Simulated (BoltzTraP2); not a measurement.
# AgCl: the thermopower peaks and the band gap

AgCl, orthorhombic, space group Cmcm (No. 63), a = 3.663 Å, b = 10.629 Å and c = 3.767 Å. Bands from the unnamed code with r²SCAN, interpolated and summed by BoltzTraP2 with a constant relaxation time.

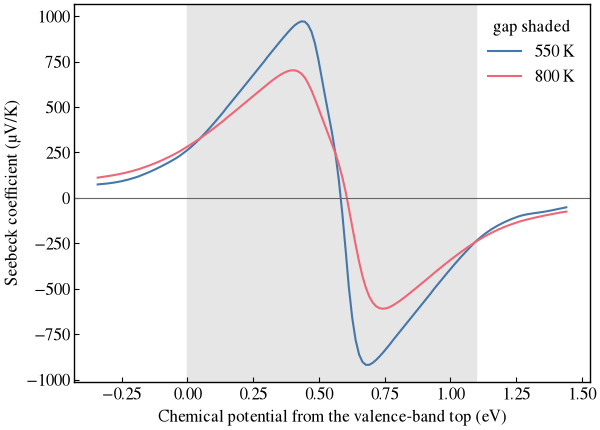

At 550 K S reaches 972 µV/K on the hole side of the gap and −920 µV/K on the electron side. It passes through zero at 0.58 eV, where the parts of holes and electrons cancel, close to the middle of the gap. The rule of Goldsmid and Sharp, E_g ≈ 2e|S|T at the largest |S|, gives 1.07 eV; the gap of these bands is 1.10 eV. r²SCAN tends to make gaps too small, and the peaks with them. The bands have no spin–orbit coupling, which in a crystal with Ag shifts and splits the band edges somewhat. This is not the usual form of AgCl, which has the space group Fm3̄m.

Values given without a source come from calculations.

Measured cost of this study's runs, whether or not they are used above (r2SCAN, AgCl, 4 atoms), all on 2 threads of Intel Xeon Platinum 8488C (Sapphire Rapids), shared host:

| program | run | k-mesh | cutoff | dense mesh | wall time |
| --- | --- | --- | --- | --- | --- |
| unnamed code | SCF | 10×10×10 | 500 eV | – | 18 s |
| unnamed code | SCF, dense-mesh levels and bands, from a saved state | 10×10×10 | 500 eV | 14×14×12 | 35 s |
| BoltzTraP2 | BoltzTraP2 interpolation and integration | – | – | 14×14×12 | 4.9 s |
